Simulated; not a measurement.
# V_H in MgH₂: formation energy and charge states

An H vacancy (V_H) in MgH₂ (P4₂/mnm), in a supercell of 72 atoms. The total energies were computed with r²SCAN, at geometries from PBEsol. Zero on the horizontal axis is the valence edge.

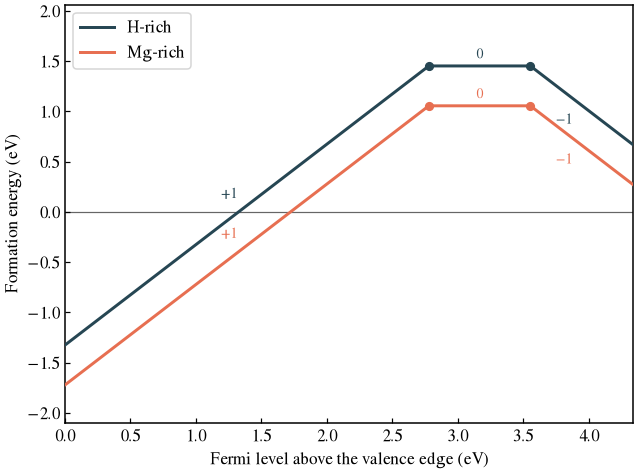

From the valence edge to the conduction edge the lowest charge state goes +1 → 0 → −1. The transition levels are ε(+1/0) = 2.78 eV and ε(0/−1) = 3.55 eV above the valence edge. Going from H-rich to Mg-rich conditions lowers all formation energies by 0.40 eV and leaves the transition levels where they are. Under H-rich and Mg-rich conditions the energy falls below zero for some positions of the Fermi level, where the crystal would take up the defect by itself. Compounds other than the host aren't considered in these limits. Charge states from +1 to −1 were run. Charged states carry corrections for the periodic images and the potential's zero, of up to 0.22 eV. The gap is 4.34 eV in r²SCAN, as a rule still less than the measured one.

Wall times in the study that this comes from, which may hold more runs than are used here, all on 4 threads of Arm Neoverse V1, shared host:

| run | level | formula | atoms | charge | k-mesh | cutoff | wall time |
| --- | --- | --- | --- | --- | --- | --- | --- |
| SCF | r2SCAN | Mg24H47 | 71 | -1 | 1×1×1 | 500 eV | 17 s |
| SCF | r2SCAN, spin-polarised | Mg24H47 | 71 | 0 | 1×1×1 | 500 eV | 58 s |
| SCF | r2SCAN | Mg24H47 | 71 | +1 | 1×1×1 | 500 eV | 17 s |
| SCF and bands | r2SCAN | MgH2 | 6 | 0 | 2×2×3 | 500 eV | 10 s |
| place-levels (post-processing) | r2SCAN | Mg24H47 | 71 | 0 | – | – | 0.22 s |

Each time is that of one step. Some steps read the files of earlier runs, which need not all be listed here.
